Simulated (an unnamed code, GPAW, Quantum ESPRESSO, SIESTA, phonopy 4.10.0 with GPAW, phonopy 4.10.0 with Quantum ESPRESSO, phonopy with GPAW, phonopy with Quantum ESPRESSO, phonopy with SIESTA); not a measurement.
# Pb (Lead): bases and programs for finite displacements

Wanted: supercells of Pb (Lead) of one size, with several sources of forces.

Calculated with Quantum ESPRESSO 7.5; DFT LDA, plane waves, GBRV ultrasoft pseudopotentials (first level).

**1. Starting point**

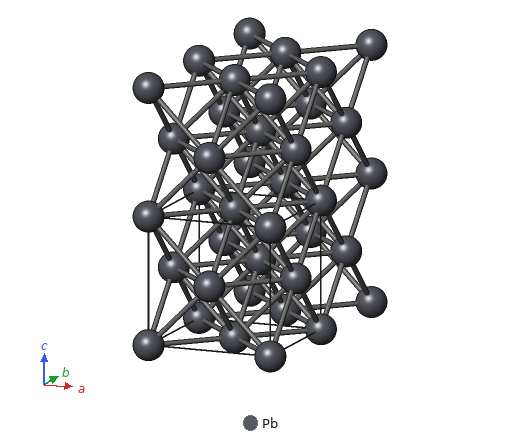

Start, viewed slightly off an axis; lead dark grey. 1×2×2 cells are drawn. This picture shows the conventional cell, with its axes. Some periodic images of atoms are drawn too.

**2. A probe with smearing**

A cheap run with smearing and empty bands tells whether the crystal has a gap, which sets the smearing width and the k meshes later on.

This step: DFT LDA, scalar-relativistic, plane waves, PAW; PAW set soft_1 (unnamed code).

Input file input.yaml:

```yaml
crystal:
  lattice:
    - [0.0, 2.47502, 2.47502]
    - [2.47502, 0.0, 2.47502]
    - [2.47502, 2.47502, 0.0]
  atoms:
    - { symbol: Pb, position: [0.0, 0.0, 0.0] }
kpoints:
  mp_grid: { grid: [6, 6, 6] }
hamiltonian:
  xc: lda
  pseudopotentials: { kind: paw, paw: { folder: soft_1 }, xc_functional: pbe }
scf:
  occupations: { method: gaussian, width: 0.1 }
output:
  forces: true
  stress: true
  eigenvalues: true
```

The run is started by

```bash
dft run input.yaml --threads 4 --pin off --max-ram 9216MiB --backend cpu --events-out ev --progress --plain --runs-dir out
```

Numbers of over 12 decimals in the logs are rounded to 6 here.

The program printed:

```text
Engine: dft, aarch64-unknown-linux-gnu
Pseudopotentials: kind: paw
Pseudopotential: Pb, paw, valence charge 14, recommended cutoff 420 eV (normal), soft_1/Pb.paw
Functional definition: SPW92
  exchange = slater_x
  correlation = pw_c
Crystal: 1 atoms, lattice volume = 30.323 Å³
Basis set: ecut = 420 eV, 609 PW (Γ)
Bands: 11, of which v1, the nominal top of the filled ones, is band 7 counted from 1 (6 counted from 0)
Symmetry: 48 space group operations
Space group: Fm-3m (ITA 225), of the structure as read, at distance tolerance 3.1e-5 Å
k-points: 16 of 216
Non-local potential: Pb, projectors of the file, l = 0: 2, l = 1: 2, l = 2: 2, l = 3: 1
PAW form: soft (Blöchl's): semilocal exchange-correlation on the pseudo side does not see the compensation charge
PAW frozen core: Pb, regenerated for the run's functional, and the local potential with it (the file was generated under x = pbe(κ = 0.804, μ = 0.219515), c = pbe(β = 0.066725))
[...]
E_aug_tail   = -0.000006  (compensation charges beyond the density's cutoff)
  E_ewald      = -1307.059754
  E_core_change = -0.077624  (= ΣΔE_core)
  E_smearing   = -0.005850  (= −TS)
  E_closure    = 0.000000  (closes the sum)
  Σ components = -11604.037652   (vs F -11604.037652, Δ=0.00e0)
--- Forces (eV/Å), atoms counted from 1 ---
  atom   1  Pb    -0.00000000     0.00000000    -0.00000000
  max |Σ_I F_I| component: 1.84e-30 eV/Å
--- Stress (GPa, compression-positive) ---
       -1.172108       0.000000      -0.000000
        0.000000      -1.172108      -0.000000
       -0.000000      -0.000000      -1.172108
  P = ⅓ Tr σ = -1.1721 GPa (-11.721 kbar)
--- Band table (eV; the first three rows and the last of 16) ---
  k-point 0: bands = [... 3 lower, -6.0041, -6.0041, -0.9972, 18.1380, 18.1380, 18.1380, 20.6509, 22.1875]
  k-point 1: bands = [... 3 lower, -5.9982, -5.9982, -0.4635, 14.0709, 17.5798, 17.5798, 20.0512, 23.4507]
  k-point 2: bands = [... 3 lower, -5.9199, -5.9199, 1.0853, 9.2557, 16.6967, 16.6967, 19.8096, 21.4219]
  k-point 15: bands = [... 3 lower, -5.9312, -5.8297, 4.0636, 8.4086, 10.7279, 11.3975, 19.6328, 20.5538]
[key lines of the parts left out:]
SCF converged after 6 iterations
Free energy (F): -11604.037652 eV
Fermi energy:    10.910325 eV
```

The job ended after 0.88 s (4 threads of Arm Neoverse V1, shared host; peak memory 0.24 GiB).

Worked out from the results:

```yaml
pressure: -1.172 GPa
volume_per_atom: 30.32 Å³
gap_on_the_k_mesh: 0 eV
```

No gap opens on this mesh, so smearing is kept; the start stands at -1.2 GPa.

**3. Relaxing the cell, Quantum ESPRESSO LDA**

A level has its own equilibrium cell, which is sought here; levels that aren't relaxed below take the first one's cell. Plane waves with GBRV ultrasoft potentials: the basis doesn't move with the atoms and converges with the cutoff.

This step: DFT LDA, plane waves, GBRV ultrasoft pseudopotentials (Quantum ESPRESSO 7.5).

Input file relax.py:

```python
import os
import numpy as np
from ase.io import read, write
from ase.calculators.espresso import Espresso, EspressoProfile
from ase.constraints import FixSymmetry
from ase.optimize import BFGS
from ase.filters import FrechetCellFilter

def calculator(label):
    return Espresso(profile=EspressoProfile(command='mpirun -n 4 pw.x -nk 4', pseudo_dir=os.path.abspath('pseudo')), directory=label,
                    pseudopotentials={'Pb': 'Pb.upf'}, kpts=(14, 14, 14),
                    input_data=dict(ecutwfc=54.0, ecutrho=324.0, occupations='smearing', smearing='fd', degauss=0.00735, conv_thr=1e-10,
                                    mixing_beta=0.7, electron_maxstep=200, tprnfor=True, tstress=True))

atoms = read('POSCAR')
atoms.set_constraint(FixSymmetry(atoms, symprec=1e-3))
atoms.calc = calculator('relax')
opt = BFGS(FrechetCellFilter(atoms), trajectory='relax.traj')
if not opt.run(fmax=0.002, steps=80):
    raise RuntimeError('relaxation not converged')
print('cell', atoms.cell.cellpar().round(4), 'volume per atom', round(atoms.get_volume() / len(atoms), 4))
```

Input file POSCAR:

```
Pb
 1.0000000000000000
     0.0000000000000000    2.4750200000000002    2.4750200000000002
     2.4750200000000002    0.0000000000000000    2.4750200000000002
     2.4750200000000002    2.4750200000000002    0.0000000000000000
 Pb 
   1
Direct
  0.0000000000000000  0.0000000000000000 -0.0000000000000000
```

The run is started by

```bash
python relax.py
```

The program printed:

```text
[clock times left out]
Step          Energy          fmax
BFGS:    0    -2231.745979        0.399155
BFGS:    1    -2231.751536        0.252668
BFGS:    2    -2231.754972        0.016900
BFGS:    3    -2231.754990        0.000240
cell [ 3.4484  3.4484  3.4484 60.     60.     60.    ] volume per atom 28.9952
```

Relaxation path:

| step | energy less that of the first step (eV) | volume (Å³) |
| --- | --- | --- |
| 1 | 0.0000 | 30.32 |
| 2 | -0.0056 | 29.81 |
| 3 | -0.0090 | 28.94 |
| 4 | -0.0090 | 29.00 |

| conventional cell, symmetrised | before | after | change |
| --- | --- | --- | --- |
| a (Å) | 4.950 | 4.877 | -1.5 % |
| b (Å) | 4.950 | 4.877 | -1.5 % |
| c (Å) | 4.950 | 4.877 | -1.5 % |
| volume (Å³/atom) | 30.32 | 29.00 | -4.4 % |

The relaxed structure:

```xyz
1
Lattice="0.0000 2.4384 2.4384 2.4384 0.0000 2.4384 2.4384 2.4384 0.0000" Properties=species:S:1:pos:R:3 pbc="T T T"
Pb    0.0000    0.0000    0.0000
```

Worked out from the results:

```yaml
volume_per_atom: 29.00 Å³
```

The cutoff is raised for this step, since the stress converges more slowly than the forces and a low one would shrink the cell.

**4. Displaced cells, Quantum ESPRESSO LDA (own cell)**

Moving one atom of a 2×2×2 supercell by 0.02 Å and reading all forces gives a row of force constants; symmetry keeps the number of cells small.

Input file forces.py:

```python
import os
import numpy as np
from ase.io import read, write
from ase.calculators.espresso import Espresso, EspressoProfile
from glob import glob

def calculator(label):
    return Espresso(profile=EspressoProfile(command='mpirun -n 4 pw.x -nk 4', pseudo_dir=os.path.abspath('pseudo')), directory=label,
                    pseudopotentials={'Pb': 'Pb.upf'}, kpts=(6, 6, 6),
                    input_data=dict(ecutwfc=40.0, ecutrho=240.0, occupations='smearing', smearing='fd', degauss=0.00735, conv_thr=1e-10,
                                    mixing_beta=0.7, electron_maxstep=200, tprnfor=True, tstress=False))

forces = []
for name in sorted(glob('POSCAR-*')):
    atoms = read(name, format='vasp')
    atoms.calc = calculator(name.replace('POSCAR', 'disp'))
    forces.append(atoms.get_forces())
    print(name, 'energy', round(atoms.get_potential_energy(), 6), 'eV  largest force', round(float(abs(forces[-1]).max()), 5), 'eV/A', flush=True)
np.save('forces.npy', np.array(forces))
```

Input file POSCAR:

```
Pb
 1.0000000000000000
     0.0000000000000000    2.4383643000000004    2.4383642999999999
     2.4383642999999995    0.0000000000000000    2.4383642999999995
     2.4383642999999995    2.4383642999999999    0.0000000000000000
 Pb 
   1
Direct
  0.0000000000000000  0.0000000000000000 -0.0000000000000000
```

Input file displace.py:

```python
import phonopy
from phonopy.interface.calculator import read_crystal_structure, write_supercells_with_displacements

cell, info = read_crystal_structure('POSCAR', interface_mode='vasp')
ph = phonopy.Phonopy(cell, supercell_matrix=[2, 2, 2], primitive_matrix='P')
ph.generate_displacements(distance=0.02)
write_supercells_with_displacements('vasp', ph.supercell, ph.supercells_with_displacements)
ph.save('phonopy_disp.yaml')
print(len(ph.supercells_with_displacements), 'displaced supercells of', len(ph.supercell), 'atoms')
```

The run is started by

```bash
python displace.py
python forces.py
```

The program printed:

```text
POSCAR-001 energy -17853.903512 eV  largest force 0.02295 eV/A
```

The largest force component is 0.023 eV/Å. The forces are taken at 40 Ry, well under the cutoff of the relaxation, so they carry a larger basis error.

**5. Force constants by phonopy, Quantum ESPRESSO LDA (own cell)**

Forces over shifts give the constants, symmetry fills in the rest, and the drift of the forces is removed so that the acoustic modes vanish at Γ. Only wavevectors that fit the supercell are exact.

Input file phonons.py:

```python
import numpy as np
import phonopy

ph = phonopy.load('phonopy_disp.yaml', produce_fc=False, is_nac=False)
f = np.load('forces.npy')
ph.forces = f - f.mean(axis=1, keepdims=True)
ph.produce_force_constants()
ph.symmetrize_force_constants()
ph.run_mesh([2, 2, 2], is_gamma_center=True)
for q, w, x in zip(ph.mesh.qpoints, ph.mesh.weights, ph.mesh.frequencies):
    print('q', np.round(q, 4), 'weight', w, 'THz', np.round(x, 3))
ph.run_mesh([15, 15, 15], is_gamma_center=True)
ph.run_thermal_properties(temperatures=[100, 300], cutoff_frequency=0.05)
for t, F, S, C in zip(*ph.thermal_properties.thermal_properties):
    print(f'T {t:.0f} K  F {F:.3f} kJ/mol  S {S:.3f} J/K/mol  Cv {C:.3f} J/K/mol')
```

The run is started by

```bash
python phonons.py
```

The program printed:

```text
q [0. 0. 0.] weight 1 THz [0. 0. 0.]
q [-0.5  0.   0. ] weight 4 THz [1.009 1.009 2.189]
q [-0.5 -0.5  0. ] weight 3 THz [1.023 1.023 2.029]
T 100 K  F -1.247 kJ/mol  S 38.318 J/K/mol  Cv 24.047 J/K/mol
T 300 K  F -12.082 kJ/mol  S 65.312 J/K/mol  Cv 24.835 J/K/mol
```

Numbers from this step:

```
share of modes beyond 3i cm⁻¹ on the dense interpolated mesh       : 0
mean frequency                                                     : 43.9 cm⁻¹
Debye temperature (second moment)                                  : 86 K
logarithmic mean frequency                                         : 41.4 cm⁻¹
lowest frequency on the path                                       : 0 cm⁻¹
lowest mode on the q mesh (acoustic ones at the zone centre apart) : 33.66 cm⁻¹
zero-point energy per atom                                         : 8.16 meV
heat capacity at 300 K                                             : 24.84 J/(mol atoms K)
vibrational entropy at 300 K                                       : 65.35 J/(mol atoms K)
```

Frequencies (cm⁻¹) at each irreducible wavevector; negative means imaginary. Frequencies by wavevector:

| q (fractions) | star | mode 1 | mode 2 | mode 3 |
| --- | --- | --- | --- | --- |
| 0 0 0 | 1 | 0 | 0 | 0 |
| -0.5 0 0 | 4 | 33.66 | 33.66 | 73.01 |
| -0.5 -0.5 0 | 3 | 34.11 | 34.11 | 67.68 |

Phonopy, no LO-TO term. The phonon branches at the labelled points (cm⁻¹):

| point | branch 1 | branch 2 | branch 3 |
| --- | --- | --- | --- |
| Γ | 0 | 0 | 0 |
| X | 34 | 34 | 68 |
| U | 34 | 50 | 62 |
| jump to K | 34 | 50 | 62 |
| Γ | 0 | 0 | 0 |
| L | 34 | 34 | 73 |
| W | 38 | 56 | 56 |
| X | 34 | 34 | 68 |

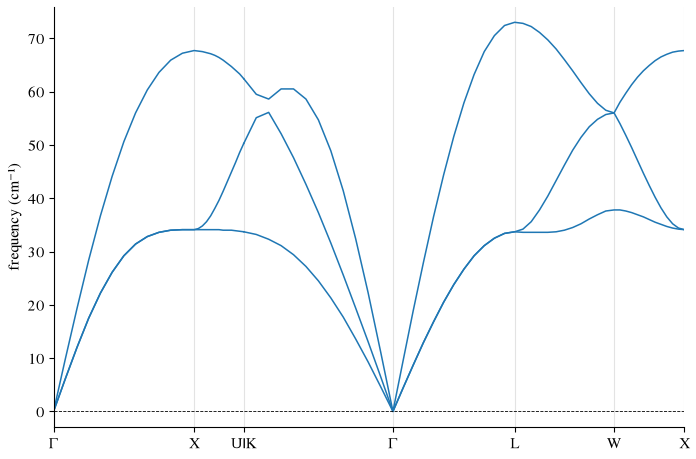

Phonon branches along the path.

Harmonic thermodynamic functions per atom, summed by phonopy over a mesh off the zone centre; melting is ignored. Thermodynamic functions:

| T (K) | F_vib (meV/atom) | S (J/mol-atom/K) | C_V (J/mol-atom/K) |
| --- | --- | --- | --- |
| 0 | 8.16 | 0 | 0 |
| 50 | 3.18 | 22.34 | 21.68 |
| 100 | -12.95 | 38.35 | 24.05 |
| 200 | -62.45 | 55.3 | 24.72 |
| 300 | -125.3 | 65.35 | 24.84 |
| 400 | -196.9 | 72.5 | 24.89 |
| 500 | -275.1 | 78.06 | 24.91 |
| 600 | -358.4 | 82.6 | 24.92 |
| 700 | -446.1 | 86.44 | 24.93 |
| 800 | -537.4 | 89.77 | 24.93 |
| 900 | -632 | 92.71 | 24.93 |
| 1000 | -729.5 | 95.34 | 24.93 |

The lowest mode on the 2×2×2 mesh, acoustic ones at Γ apart, lies at 34 cm⁻¹.

**6. Relaxing the cell, GPAW LDA**

A level has its own equilibrium cell, which is sought here; levels that aren't relaxed below take the first one's cell. Plane waves don't move with the atoms and converge with the cutoff; the PAW setups add fixed atomic parts.

This step: DFT LDA, scalar-relativistic, plane waves, GPAW PAW setups (GPAW 26.7.0).

Input file relax.py:

```python
import os
import numpy as np
from ase.io import read, write
from gpaw import GPAW, PW, FermiDirac
from ase.constraints import FixSymmetry
from ase.optimize import BFGS
from ase.filters import FrechetCellFilter

def calculator(label):
    return GPAW(mode=PW(650), xc='LDA', kpts={'size': (14, 14, 14), 'gamma': True}, occupations=FermiDirac(0.1),
                convergence={'forces': 1e-4, 'density': 1e-7}, maxiter=200, txt=label + '.txt')

atoms = read('POSCAR')
atoms.set_constraint(FixSymmetry(atoms, symprec=1e-3))
atoms.calc = calculator('relax')
opt = BFGS(FrechetCellFilter(atoms), trajectory='relax.traj')
if not opt.run(fmax=0.002, steps=80):
    raise RuntimeError('relaxation not converged')
print('cell', atoms.cell.cellpar().round(4), 'volume per atom', round(atoms.get_volume() / len(atoms), 4))
```

POSCAR is that of step 4.

The run is started by

```bash
mpirun -n 4 gpaw python relax.py
```

The program printed:

```text
[clock times left out]
Step          Energy          fmax
BFGS:    0       -4.540049        0.018917
BFGS:    1       -4.540061        0.011227
BFGS:    2       -4.540067        0.000054
cell [ 3.4461  3.4461  3.4461 60.     60.     60.    ] volume per atom 28.9374
cell [ 3.4461  3.4461  3.4461 60.     60.     60.    ] volume per atom 28.9374
cell [ 3.4461  3.4461  3.4461 60.     60.     60.    ] volume per atom 28.9374
cell [ 3.4461  3.4461  3.4461 60.     60.     60.    ] volume per atom 28.9374
```

Little changed from the start: no atom moved by 0.005 Å and no cell edge by 0.1 %.

Numbers from this step:

```
volume per atom : 28.94 Å³
```

Its volume is 0.2 % below that of the first level. The cutoff is raised for this step, since the stress converges more slowly than the forces and a low one would shrink the cell.

**7. Displaced cells, GPAW LDA (own cell)**

Input file forces.py:

```python
import os
import numpy as np
from ase.io import read, write
from gpaw import GPAW, PW, FermiDirac
from glob import glob
from ase.parallel import parprint, world

def calculator(label):
    return GPAW(mode=PW(600), xc='LDA', kpts={'size': (6, 6, 6), 'gamma': True}, occupations=FermiDirac(0.1),
                convergence={'forces': 1e-4, 'density': 1e-7}, maxiter=200, txt=label + '.txt')

forces = []
for name in sorted(glob('POSCAR-*')):
    atoms = read(name, format='vasp')
    atoms.calc = calculator(name.replace('POSCAR', 'disp'))
    forces.append(atoms.get_forces())
    parprint(name, 'energy', round(atoms.get_potential_energy(), 6), 'eV  largest force', round(float(abs(forces[-1]).max()), 5), 'eV/A', flush=True)
if world.rank == 0:
    np.save('forces.npy', np.array(forces))
```

Input file POSCAR:

```
Pb
 1.0000000000000000
     0.0000000000000000    2.4367437999999995    2.4367437999999990
     2.4367437999999990    0.0000000000000000    2.4367437999999990
     2.4367437999999990    2.4367437999999990    0.0000000000000000
 Pb 
   1
Direct
  0.0000000000000000  0.0000000000000000 -0.0000000000000000
```

displace.py is that of step 4.

The run is started by

```bash
python displace.py
mpirun -n 4 gpaw python forces.py
```

The program printed:

```text
POSCAR-001 energy -36.127229 eV  largest force 0.02248 eV/A
```

Worked out from the results:

```
net force left over, by displaced cell : 0 eV/Å
```

The largest force component is 0.022 eV/Å.

**8. From forces to phonons, GPAW LDA (own cell)**

phonons.py is that of step 5.

The run is started by

```bash
python phonons.py
```

The program printed:

```text
q [0. 0. 0.] weight 1 THz [-0. -0. -0.]
q [-0.5  0.   0. ] weight 4 THz [0.992 0.992 2.184]
q [-0.5 -0.5  0. ] weight 3 THz [0.971 0.971 2.032]
T 100 K  F -1.289 kJ/mol  S 38.715 J/K/mol  Cv 24.065 J/K/mol
T 300 K  F -12.205 kJ/mol  S 65.717 J/K/mol  Cv 24.837 J/K/mol
```

Numbers from this step:

```
mean frequency                                                     : 43.3 cm⁻¹
Debye temperature (second moment)                                  : 85 K
logarithmic mean frequency                                         : 40.7 cm⁻¹
lowest mode on the q mesh (acoustic ones at the zone centre apart) : 32.4 cm⁻¹
zero-point energy per atom                                         : 8.05 meV
vibrational entropy at 300 K                                       : 65.76 J/(mol atoms K)
```

Frequencies (cm⁻¹) at each irreducible wavevector; negative means imaginary. Frequencies by wavevector:

| q (fractions) | star | mode 1 | mode 2 | mode 3 |
| --- | --- | --- | --- | --- |
| 0 0 0 | 1 | 0 | 0 | 0 |
| -0.5 0 0 | 4 | 33.1 | 33.1 | 72.85 |
| -0.5 -0.5 0 | 3 | 32.4 | 32.4 | 67.78 |

Phonopy, no LO-TO term. Phonon branches along the path, in cm⁻¹:

| point | branch 1 | branch 2 | branch 3 |
| --- | --- | --- | --- |
| Γ | 0 | 0 | 0 |
| X | 32 | 32 | 68 |
| U | 32 | 50 | 62 |
| jump to K | 32 | 50 | 62 |
| Γ | 0 | 0 | 0 |
| L | 33 | 33 | 73 |
| W | 36 | 56 | 56 |
| X | 32 | 32 | 68 |

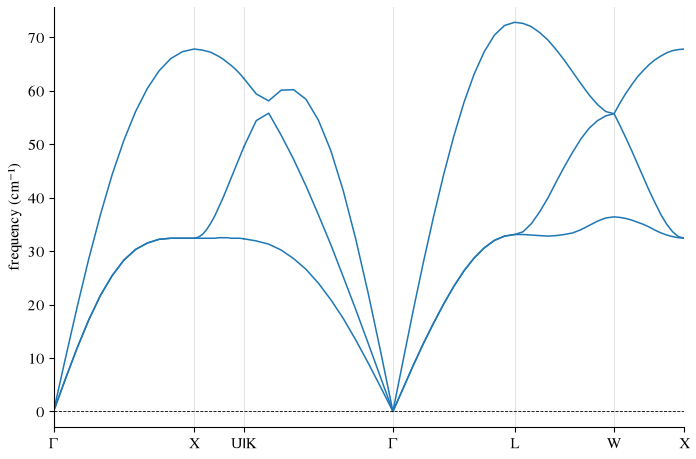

Phonon branches along the path.

Harmonic thermodynamic functions per atom, summed by phonopy over a mesh off the zone centre; melting is ignored. Thermodynamic functions:

| T (K) | F_vib (meV/atom) | S (J/mol-atom/K) | C_V (J/mol-atom/K) |
| --- | --- | --- | --- |
| 0 | 8.05 | 0 | 0 |
| 50 | 2.95 | 22.71 | 21.74 |
| 100 | -13.38 | 38.75 | 24.07 |
| 200 | -63.3 | 55.7 | 24.72 |
| 300 | -126.6 | 65.76 | 24.84 |
| 400 | -198.6 | 72.91 | 24.89 |
| 500 | -277.2 | 78.47 | 24.91 |
| 600 | -360.9 | 83.01 | 24.92 |
| 700 | -449 | 86.85 | 24.93 |
| 800 | -540.8 | 90.18 | 24.93 |
| 900 | -635.8 | 93.11 | 24.93 |
| 1000 | -733.7 | 95.74 | 24.93 |

The highest mode goes from 73.0 cm⁻¹ in the first level to 72.8 cm⁻¹, in a cell 0.2 % smaller.

**9. Side by side: Quantum ESPRESSO LDA GBRV ultrasoft 40 (own cell) and GPAW LDA 600 (own cell)**

Modes are matched by rank at each shared wavevector, so modes of unlike symmetry can be paired where their order differs.

Numbers from this step:

```yaml
root_mean_square_difference: 1.04 cm⁻¹
largest_difference: 1.71 cm⁻¹
root_mean_square_difference_on_the_path: 0.9 cm⁻¹
largest_difference_on_the_path: 1.7 cm⁻¹
```

Mode numbers are those of the first run; the acoustic modes at Γ are left out. Frequencies side by side, by row:

| q (reciprocal lattice) | mode | Quantum ESPRESSO LDA GBRV ultrasoft 40 (own cell) (cm⁻¹) | GPAW LDA 600 (own cell) (cm⁻¹) |
| --- | --- | --- | --- |
| -0.5 0 0 | 1 | 33.66 | 33.1 |
| -0.5 0 0 | 2 | 33.66 | 33.1 |
| -0.5 0 0 | 3 | 73.01 | 72.85 |
| -0.5 -0.5 0 | 1 | 34.11 | 32.4 |
| -0.5 -0.5 0 | 2 | 34.11 | 32.4 |
| -0.5 -0.5 0 | 3 | 67.68 | 67.78 |

Lines: Quantum ESPRESSO LDA GBRV ultrasoft 40 (own cell). The phonon branches at the labelled points (cm⁻¹):

| point | branch 1 | branch 2 | branch 3 |
| --- | --- | --- | --- |
| Γ | 0 | 0 | 0 |
| X | 34 | 34 | 68 |
| U | 34 | 50 | 62 |
| K | 34 | 50 | 62 |
| Γ | 0 | 0 | 0 |
| L | 34 | 34 | 73 |
| W | 38 | 56 | 56 |
| X | 34 | 34 | 68 |

The same for GPAW LDA 600 (own cell):

| point | branch 1 | branch 2 | branch 3 |
| --- | --- | --- | --- |
| Γ | 0 | 0 | 0 |
| X | 32 | 32 | 68 |
| U | 32 | 50 | 62 |
| K | 32 | 50 | 62 |
| Γ | 0 | 0 | 0 |
| L | 33 | 33 | 73 |
| W | 36 | 56 | 56 |
| X | 32 | 32 | 68 |

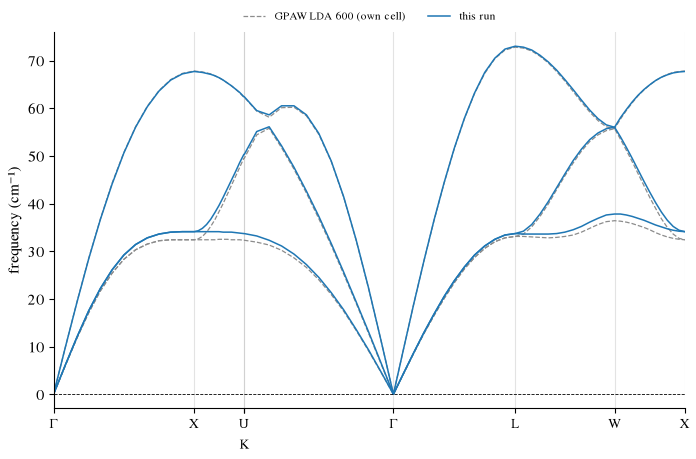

Phonon branches along the path; dashed: GPAW LDA 600 (own cell).

Differences on the mesh leave out the acoustic modes at Γ and count each listed wavevector once.

The largest difference on the solved modes is 1.71 cm⁻¹, 2.3 % of the first level's highest frequency.

(Part 1 of 2 ends here.)

[Host names and launcher messages were left out of these logs when they were recorded.]

[Logs are printed without paths, hosts, clocks, repeated set-up lines and the standing remarks that a program may print on its own settings, such as how far it seeks lower states.]

[Hosts, paths, dates, database ids (printed as entryN), source tags and the programs' standing remarks are cut or masked in the printed files.]
